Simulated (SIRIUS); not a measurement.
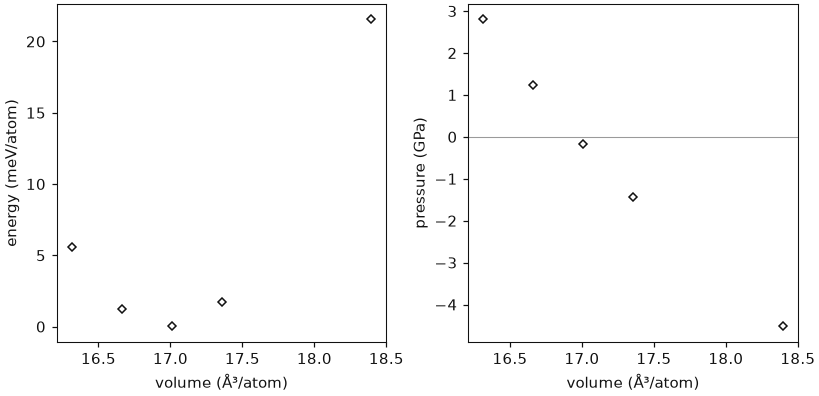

The picture above shows the energy and pressure against volume for MgSi, space group P4/mmm (No. 123).

Starting cell:
```
CELL_PARAMETERS angstrom
2.90839 0.00000 0.00000
0.00000 2.90839 0.00000
0.00000 0.00000 4.10343
ATOMIC_POSITIONS crystal
Si 0.50000 0.50000 0.50000
Mg 0.00000 0.00000 0.00000
```

Calculation (SIRIUS 7.12.0): plane-wave DFT, no spin polarisation; energies at scaled volumes of the given cell, shape and fractions fixed, counted from the fit's minimum, third-order Birch-Murnaghan fit. Level: PBEsol.

k mesh 9×9×7; occupations Fermi–Dirac; smearing width 0.05 eV; potentials dojo sr pbesol 0.4.1 standard; wave cutoff 1152 eV; density cutoff 4606 eV.

The points at volume 17.70 Å³/atom and 18.05 Å³/atom are left out of the plot. What values does the calculation give there?

```tsv
volume (Å³/atom)	energy (meV/atom)	pressure (GPa)
17.70	6.07	-2.58
18.05	12.75	-3.60
```

Limits of the calculation: shape and atomic fractions are frozen while scaling, which makes layered, chain and framework solids too stiff.

The PBEsol equation of state behind this (2 atoms in its input) took 2.5 min (wall time) on one thread of Intel Xeon 6975P-C (Granite Rapids). The host was shared with other jobs.
